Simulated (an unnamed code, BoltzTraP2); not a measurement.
# CsO: deformation potentials from strained cells

Wanted: volume and shear deformation potentials of CsO, with elastic constants from the same runs.

Method: DFT LDA, scalar-relativistic, plane waves, PAW, in the unnamed code.

## 1. The structure

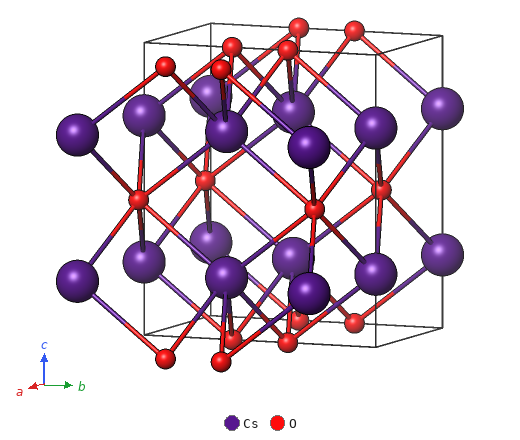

The starting structure, seen slightly off an axis (caesium purple, oxygen red). 2×1×1 cells are drawn. This picture shows the conventional cell, with its axes. Some periodic images of atoms are drawn too.

As a file:

```cif
data_structure
_symmetry_space_group_name_H-M 'P 1'
_symmetry_Int_Tables_number 1
_cell_length_a 5.3975
_cell_length_b 5.3975
_cell_length_c 5.3975
_cell_angle_alpha 132.797
_cell_angle_beta 106.882
_cell_angle_gamma 91.731
_cell_volume 104.45
loop_
_atom_site_label
_atom_site_type_symbol
_atom_site_fract_x
_atom_site_fract_y
_atom_site_fract_z
_atom_site_occupancy
Cs1 Cs 0.75000 0.75000 0.00000 1
Cs2 Cs 0.25000 0.25000 0.00000 1
O3 O 0.62000 0.00000 0.62000 1
O4 O 0.38000 0.00000 0.38000 1
```

## 2. The cell as tabulated

The cell keeps its given size, so that the results do not carry the functional's error in volume. The ions relax in it.

File input.yaml:

```yaml
crystal:
  lattice:
    - [-2.161, 3.215, 3.7585]
    - [2.161, -3.215, 3.7585]
    - [2.161, 3.215, -3.7585]
  atoms:
    - { symbol: Cs, position: [0.75, 0.75, 0.0] }
    - { symbol: Cs, position: [0.25, 0.25, 0.0] }
    - { symbol: O, position: [0.62, 0.0, 0.62] }
    - { symbol: O, position: [0.38, 0.0, 0.38] }
kpoints:
  mp_grid: { grid: [8, 8, 8] }
hamiltonian:
  xc: lda
scf:
  occupations: { method: gaussian, width: 0.02 }
output:
  forces: true
  stress: true
  eigenvalues: true
  populations: true
relax:
  adjacent_minimum: "off"
  f_tol: 0.001
  max_steps: 60
```

On the command line:

```
> dft run input.yaml --threads 2 --pin off --max-ram 5120MiB --backend cpu --events-out ev --progress --plain --runs-dir out
```

Numbers of over 12 decimals in the logs are rounded to 6 here.

What it wrote:

```text
[...]
atoms:
    - { symbol: Cs, position: [0.740862, 0.740862, 0.0] }
    - { symbol: Cs, position: [0.259138, 0.259138, 0.0] }
    - { symbol: O, position: [0.614075, 0, 0.614075] }
    - { symbol: O, position: [0.385925, 0, 0.385925] }
--- Löwdin populations: 4 sites ---
  site symbol       q [e]
     0     Cs      8.1071
     1     Cs      8.1071
     2      O      6.6913
     3      O      6.6913
  spilling = 0.013442 (of n_electrons = 30.000000)
[key lines of the parts left out:]
SCF converged after 4 iterations
Free energy (F): -12119.691663 eV
Fermi energy:    7.291732 eV
P = ⅓ Tr σ = -2.3735 GPa (-23.735 kbar)
```

It took 25 s on 2 threads of Intel Xeon Platinum 8488C (Sapphire Rapids), shared host; peak memory 0.54 GiB.

Step by step:

```
step  energy less that of the first step (eV)  largest force component (eV/Å)
   1                                   0.0000                          1.3189
   2                                  -0.0155                          0.8503
   3                                  -0.0655                          0.5323
   4                                  -0.0721                          0.0263
   5                                  -0.0721                          0.0251
   6                                  -0.0721                          0.0170
   7                                  -0.0721                          0.0008
   8                                  -0.0721                          0.0007
```

Forces are held to the 8 operations that the run works with; a distortion that breaks them can't arise in this run.

The atoms that moved most (Å):

```
atom     dx      dy      dz  length
 Cs1  0.000   0.000  -0.069   0.069
 Cs2  0.000   0.000   0.069   0.069
  O3  0.000  -0.038   0.000   0.038
  O4  0.000   0.038   0.000   0.038
```

The relaxed structure:

```xyz
4
Lattice="-2.1610 3.2150 3.7585 2.1610 -3.2150 3.7585 2.1610 3.2150 -3.7585" Properties=species:S:1:pos:R:3 pbc="T T T"
Cs    0.0000    0.0000    5.5691
Cs    0.0000    0.0000    1.9479
O     0.0000    3.9485    0.0000
O     0.0000    2.4815    0.0000
```

Numbers from this step:

```
free energy                         : -12119.6917 eV
pressure                            : -2.373 GPa
energy per atom                     : -3029.9229 eV
volume per atom                     : 26.11 Å³
VBM k                               : 0, 0, 0
CBM k                               : 0.125, -0.125, 0.125
gap on the ground-state mesh        : 1.507 eV
direct gap on the ground-state mesh : 1.556 eV
```

The relaxation ends 18 meV an atom lower, with a largest force component of 7.1e-4 eV/Å.

## 3. Curvature at the band edges

Central differences along 13 directions give the curvature at each extremum. Two step lengths are used, which the caption names.

File input.yaml:

```yaml
crystal:
  lattice:
    - [-2.161, 3.215, 3.7585]
    - [2.161, -3.215, 3.7585]
    - [2.161, 3.215, -3.7585]
  atoms:
    - { symbol: Cs, position: [0.7408617847, 0.7408617847, 0.0] }
    - { symbol: Cs, position: [0.2591382153, 0.2591382153, 0.0] }
    - { symbol: O, position: [0.6140747822, 0.0, 0.6140747822] }
    - { symbol: O, position: [0.3859252178, 0.0, 0.3859252178] }
kpoints:
  mp_grid: { grid: [8, 8, 8] }
hamiltonian:
  xc: lda
scf:
  occupations: { method: gaussian, width: 0.01 }
  n_extra_bands: 10
output:
  eigenvalues: true
  eigenstates:
    kpoints:
      - [0.09439281, -0.09439281, 0.09439281]
      - [0.091641339, -0.091641339, 0.097144281]
      - [0.098486275, -0.098486275, 0.098486275]
      - [0.099178281, -0.089607339, 0.089607339]
      - [0.095341743, -0.095341743, 0.099232911]
      - [0.08955271, -0.08955271, 0.093443877]
      - [0.095831065, -0.089063388, 0.092954555]
      - [0.089063388, -0.095831065, 0.099722233]
      [... 257 more points cut here ...]
checkpoint:
  read: start.run
  write: ck
  compress: false
  write_wavefunctions: false
  write_every: 100000
```

What it wrote:

```text
[...]
Crystal: 4 atoms, lattice volume = 104.450 Å³
Basis set: ecut = 420 eV, 2017 PW (Γ)
Bands: 25, of which v1, the nominal top of the filled ones, is band 15 counted from 1 (14 counted from 0)
Symmetry: 8 space group operations
[...]
k-points: 95 of 512
[...]
--- Band table (eV; the first three rows and the last of 95) ---
  k-point 0: bands = [... 11 lower, 2.4075, 2.4082, 5.7748, 6.5382, 8.0946, 8.6428, 9.2361, 10.5599, ... 6 higher]
  k-point 1: bands = [... 11 lower, 2.4241, 2.5219, 5.7841, 6.4516, 8.2717, 9.0305, 9.4850, 10.7691, ... 6 higher]
  k-point 2: bands = [... 11 lower, 2.5124, 2.7310, 5.8006, 6.2045, 8.6386, 9.5940, 10.1682, 10.6879, ... 6 higher]
  k-point 94: bands = [... 11 lower, 2.2099, 2.7134, 5.9093, 6.0538, 8.3552, 9.9795, 10.1911, 10.4080, ... 6 higher]
[key lines of the parts left out:]
SCF converged after 3 iterations
Free energy (F): -12119.691663 eV
Fermi energy:    7.291802 eV
```

Wall time 10 s (2 threads); peak memory 0.63 GiB; 20 s of CPU time.

Numbers from this step:

```yaml
gap: 1.492 eV
least_direct_gap_at_the_extrema: 1.556 eV
```

Principal masses from central differences at 0.008 and 0.03 1/Å; none where several bands meet, where no mass tensor could be fitted or where the gap at the point is too small for a parabola. Band extrema:

```
      band           point      k1       k2       k3  valleys in the zone  degeneracy  E - E_VBM (eV)  direct gap there (eV)  m1 (m_e)  m2 (m_e)  m3 (m_e)  DOS mass of one valley (m_e)  conductivity mass (m_e)  non-parabolicity (1/eV)
conduction      Γ-Y_0 0.22  0.0944  -0.0944   0.0944                    2           1           1.492                  1.573      0.47     0.543     0.959                         0.625                    0.598                        -
conduction               X    -0.5     -0.5     -0.5                    1           1           1.817                  2.301     0.518     0.771      1.56                         0.855                    0.776                        -
conduction  Γ-SIGMA_0 0.80  0.2677  -0.2677  -0.2677                    2           1           2.317                  2.892      1.26      1.56      6.16                           2.3                     1.88                        -
   valence               Γ       0        0        0                    1           1               0                  1.556      1.16      1.52      2.64                          1.67                     1.58                        -
   valence               X    -0.5     -0.5     -0.5                    1           1         -0.4845                  2.301         -         -         -                             -                        -                        -
```

The refined gap is 1.492 eV, 15 meV under the value on the ground-state mesh, which misses an extremum. Spin–orbit coupling is left out, and with these heavy atoms it can move the edges and change the masses.

## 4. Strained cell: uniform, +0.5 %

Uniform scaling of the cell gives the volume potentials and the stiffness against it.

The cell differs from the one that the last finished run ended in (a 5.397 → 5.424 Å, b 5.397 → 5.424 Å, c 5.397 → 5.424 Å).

File input.yaml:

```yaml
crystal:
  lattice:
    - [-2.171805, 3.231075, 3.7772925]
    - [2.171805, -3.231075, 3.7772925]
    - [2.171805, 3.231075, -3.7772925]
  atoms:
    - { symbol: Cs, position: [0.7408617847, 0.7408617847, 0.0] }
    - { symbol: Cs, position: [0.2591382153, 0.2591382153, 0.0] }
    - { symbol: O, position: [0.6140747822, 0.0, 0.6140747822] }
    - { symbol: O, position: [0.3859252178, 0.0, 0.3859252178] }
kpoints:
  mp_grid: { grid: [6, 6, 6] }
hamiltonian:
  xc: lda
scf:
  occupations: { method: gaussian, width: 0.01 }
  n_extra_bands: 7
output:
  forces: true
  stress: true
  eigenvalues: true
  eigenstates:
    kpoints:
      - [-0.09439281, 0.09439281, -0.09439281]
      - [0.5, 0.5, 0.5]
      - [0.0, 0.0, 0.0]
  write_potential: true
  volumetric_format: npy
relax:
  adjacent_minimum: "off"
  f_tol: 0.002
  max_steps: 30
```

What it wrote:

```text
[...]
Crystal: 4 atoms, lattice volume = 106.025 Å³
Basis set: ecut = 420 eV, 2053 PW (Γ)
Bands: 22, of which v1, the nominal top of the filled ones, is band 15 counted from 1 (14 counted from 0)
Symmetry: 8 space group operations
[...]
k-points: 46 of 216
[...]
--- Relaxed structure (4 steps of the walk, 3 accepted, 0 SCFs on fresh bases) ---
  F+E_penalty+E_count = -12119.66725722 eV   max|allowed force component| = 5.979e-4 eV/Å
  atoms:
    - { symbol: Cs, position: [0.739394, 0.739394, 0.0] }
    - { symbol: Cs, position: [0.260606, 0.260606, 0.0] }
    - { symbol: O, position: [0.613559, 0.0, 0.613559] }
    - { symbol: O, position: [0.386441, 0.0, 0.386441] }
[key lines of the parts left out:]
SCF converged after 5 iterations
Free energy (F): -12119.667257 eV
Fermi energy:    7.162196 eV
P = ⅓ Tr σ = -2.6086 GPa (-26.086 kbar)
```

Run time: 8.6 s. Hardware: 2 threads; peak memory 0.48 GiB.

Relaxation path:

```
step  energy less that of the first step (eV)  largest force component (eV/Å)
   1                                   0.0000                          0.1398
   2                                   0.0002                          0.0857
   3                                  -0.0009                          0.0110
   4                                  -0.0009                          0.0006
```

Relaxation step 2 was tried and not accepted.

Forces are held to the 8 operations that the run works with; a distortion that breaks them can't arise in this run.

The atoms that moved most (Å):

```
atom     dx     dy      dz  length
 Cs2  0.000  0.000   0.011   0.011
 Cs1  0.000  0.000  -0.011   0.011
```

The relaxed structure:

```
Cs O
1.0
    -2.17180    3.23108    3.77729
     2.17180   -3.23108    3.77729
     2.17180    3.23108   -3.77729
Cs O
2 2
Cartesian
  0.0000 0.0000 5.5858
  0.0000 0.0000 1.9688
  0.0000 3.9649 0.0000
  0.0000 2.4972 0.0000
```

From the run's Fermi level; bands 1 to 15 are filled. Levels at the listed points:

```
     k1      k2       k3  band 13 (eV)  band 14 (eV)  band 15 (eV)  band 16 (eV)  band 17 (eV)  band 18 (eV)
-0.0944  0.0944  -0.0944        -4.841        -1.459       -0.8345        0.7048         1.736         2.207
    0.5     0.5      0.5        -4.575        -1.358        -1.227          1.06         2.633         2.855
      0       0        0        -4.865        -1.499       -0.7578        0.7578          1.35         1.942
```

The pressure is -2.61 GPa.

## 5. Strained cell: uniform, -0.5 %

The opposite sign, so that central differences cancel the even orders.

The cell differs from the one that the last finished run ended in (a 5.424 → 5.370 Å, b 5.424 → 5.370 Å, c 5.424 → 5.370 Å).

input.yaml: that of step 4 with these lines changed.

```diff
@@ -2,5 +2,5 @@
   lattice:
-    - [-2.171805, 3.231075, 3.7772925]
-    - [2.171805, -3.231075, 3.7772925]
-    - [2.171805, 3.231075, -3.7772925]
+    - [-2.150195, 3.198925, 3.7397075]
+    - [2.150195, -3.198925, 3.7397075]
+    - [2.150195, 3.198925, -3.7397075]
   atoms:
```

What it wrote:

```text
[...]
Crystal: 4 atoms, lattice volume = 102.892 Å³
Basis set: ecut = 420 eV, 2001 PW (Γ)
Bands: 22, of which v1, the nominal top of the filled ones, is band 15 counted from 1 (14 counted from 0)
Symmetry: 8 space group operations
[...]
k-points: 46 of 216
[...]
--- Relaxed structure (4 steps of the walk, 3 accepted, 0 SCFs on fresh bases) ---
  F+E_penalty+E_count = -12119.71346148 eV   max|allowed force component| = 4.796e-4 eV/Å
  atoms:
    - { symbol: Cs, position: [0.742267, 0.742267, 0] }
    - { symbol: Cs, position: [0.257733, 0.257733, 0] }
    - { symbol: O, position: [0.614596, 0, 0.614596] }
    - { symbol: O, position: [0.385404, 0, 0.385404] }
[key lines of the parts left out:]
SCF converged after 5 iterations
Free energy (F): -12119.713461 eV
Fermi energy:    7.473542 eV
P = ⅓ Tr σ = -2.1058 GPa (-21.058 kbar)
```

The job ended after 8.1 s (2 threads; peak memory 0.44 GiB).

Relaxation path:

```
step  energy less that of the first step (eV)  largest force component (eV/Å)
   1                                   0.0000                          0.1472
   2                                   0.0007                          0.0861
   3                                  -0.0009                          0.0148
   4                                  -0.0009                          0.0005
```

Relaxation step 2 was tried and not accepted.

Forces are held to the 8 operations that the run works with; a distortion that breaks them can't arise in this run.

The atoms that moved most (Å):

```
atom     dx     dy      dz  length
 Cs1  0.000  0.000   0.011   0.011
 Cs2  0.000  0.000  -0.011   0.011
```

Final coordinates:

```cif
data_structure
_symmetry_space_group_name_H-M 'P 1'
_symmetry_Int_Tables_number 1
_cell_length_a 5.3705
_cell_length_b 5.3705
_cell_length_c 5.3705
_cell_angle_alpha 132.797
_cell_angle_beta 106.882
_cell_angle_gamma 91.731
_cell_volume 102.89
loop_
_atom_site_label
_atom_site_type_symbol
_atom_site_fract_x
_atom_site_fract_y
_atom_site_fract_z
_atom_site_occupancy
Cs1 Cs 0.74227 0.74227 0.00000 1
Cs2 Cs 0.25773 0.25773 0.00000 1
O3 O 0.61460 0.00000 0.61460 1
O4 O 0.38540 0.00000 0.38540 1
```

From the run's Fermi level; bands 1 to 15 are filled. Levels at the listed points:

```
     k1      k2       k3  band 13 (eV)  band 14 (eV)  band 15 (eV)  band 16 (eV)  band 17 (eV)  band 18 (eV)
-0.0944  0.0944  -0.0944         -4.92        -1.542       -0.8832        0.7237         1.738         2.166
    0.5     0.5      0.5        -4.631        -1.456          -1.3         1.017         2.695         2.896
      0       0        0        -4.938        -1.586       -0.7989        0.7989         1.304         1.899
```

The pressure is -2.11 GPa.

## 6. Strained cell: along x, +0.5 %

A stretch along x gives the potentials and stresses for that axis.

The cell differs from the one that the last finished run ended in (a 5.370 → 5.402 Å, b 5.370 → 5.402 Å, c 5.370 → 5.402 Å, α 132.8 → 132.6°).

input.yaml: that of step 5 with these lines changed.

```diff
@@ -2,5 +2,5 @@
   lattice:
-    - [-2.150195, 3.198925, 3.7397075]
-    - [2.150195, -3.198925, 3.7397075]
-    - [2.150195, 3.198925, -3.7397075]
+    - [-2.171805, 3.215, 3.7585]
+    - [2.171805, -3.215, 3.7585]
+    - [2.171805, 3.215, -3.7585]
   atoms:
```

What it wrote:

```text
[...]
Crystal: 4 atoms, lattice volume = 104.973 Å³
Basis set: ecut = 420 eV, 2021 PW (Γ)
Bands: 22, of which v1, the nominal top of the filled ones, is band 15 counted from 1 (14 counted from 0)
Symmetry: 8 space group operations
[...]
k-points: 46 of 216
[...]
--- Relaxed structure (4 steps of the walk, 3 accepted, 0 SCFs on fresh bases) ---
  F+E_penalty+E_count = -12119.68374129 eV   max|allowed force component| = 1.242e-3 eV/Å
  atoms:
    - { symbol: Cs, position: [0.740374, 0.740374, 0] }
    - { symbol: Cs, position: [0.259626, 0.259626, 0] }
    - { symbol: O, position: [0.614081, 0, 0.614081] }
    - { symbol: O, position: [0.385919, 0, 0.385919] }
[key lines of the parts left out:]
SCF converged after 2 iterations
Free energy (F): -12119.683741 eV
Fermi energy:    7.265682 eV
P = ⅓ Tr σ = -2.4676 GPa (-24.676 kbar)
```

Run time: 8.1 s. Hardware: 2 threads; peak memory 0.48 GiB; 16 s of CPU time.

No atom moved by 0.005 Å in the relaxation.

From the run's Fermi level; bands 1 to 15 are filled. Levels at the listed points:

```
     k1      k2       k3  band 13 (eV)  band 14 (eV)  band 15 (eV)  band 16 (eV)  band 17 (eV)  band 18 (eV)
-0.0944  0.0944  -0.0944        -4.874        -1.491       -0.8477        0.7083         1.737         2.195
    0.5     0.5      0.5        -4.593        -1.385        -1.252         1.041         2.668         2.874
      0       0        0        -4.899        -1.534       -0.7677        0.7677         1.335         1.929
```

## 7. Strained cell: along x, -0.5 %

The same strain reversed: the difference of the two runs gives the linear term.

The cell differs from the one that the last finished run ended in (α 132.6 → 133.0°; other edges change by under 0.2 %).

input.yaml: that of step 6 with these lines changed.

```diff
@@ -2,5 +2,5 @@
   lattice:
-    - [-2.171805, 3.215, 3.7585]
-    - [2.171805, -3.215, 3.7585]
-    - [2.171805, 3.215, -3.7585]
+    - [-2.150195, 3.215, 3.7585]
+    - [2.150195, -3.215, 3.7585]
+    - [2.150195, 3.215, -3.7585]
   atoms:
```

What it wrote:

```text
[...]
Crystal: 4 atoms, lattice volume = 103.928 Å³
Basis set: ecut = 420 eV, 2013 PW (Γ)
Bands: 22, of which v1, the nominal top of the filled ones, is band 15 counted from 1 (14 counted from 0)
Symmetry: 8 space group operations
[...]
k-points: 46 of 216
[...]
--- Relaxed structure (4 steps of the walk, 3 accepted, 0 SCFs on fresh bases) ---
  F+E_penalty+E_count = -12119.69900022 eV   max|allowed force component| = 5.514e-4 eV/Å
  atoms:
    - { symbol: Cs, position: [0.741376, 0.741376, 0.0] }
    - { symbol: Cs, position: [0.258624, 0.258624, 0.0] }
    - { symbol: O, position: [0.614070, 0.0, 0.614070] }
    - { symbol: O, position: [0.385930, 0.0, 0.385930] }
[key lines of the parts left out:]
SCF converged after 2 iterations
Free energy (F): -12119.699000 eV
Fermi energy:    7.367681 eV
P = ⅓ Tr σ = -2.2777 GPa (-22.777 kbar)
```

It took 7.9 s on 2 threads; peak memory 0.48 GiB.

No atom moved by 0.005 Å in the relaxation.

From the run's Fermi level; bands 1 to 15 are filled. Levels at the listed points:

```
     k1      k2       k3  band 13 (eV)  band 14 (eV)  band 15 (eV)  band 16 (eV)  band 17 (eV)  band 18 (eV)
-0.0944  0.0944  -0.0944        -4.894        -1.507       -0.8699        0.7204         1.737         2.175
    0.5     0.5      0.5        -4.613        -1.429        -1.273         1.037         2.658         2.875
      0       0        0        -4.914        -1.549       -0.7888        0.7888         1.318         1.911
```

[end of part 1 of 2]

[Launcher and loader lines and one remark on files are left out of these logs.]

[Logs are printed without paths, hosts, clocks, repeated set-up lines and the standing remarks that a program may print on its own settings, such as how far it seeks lower states.]

[Hosts, paths, dates, database ids (printed as entryN), source tags and the programs' standing remarks are cut or masked in the printed files.]
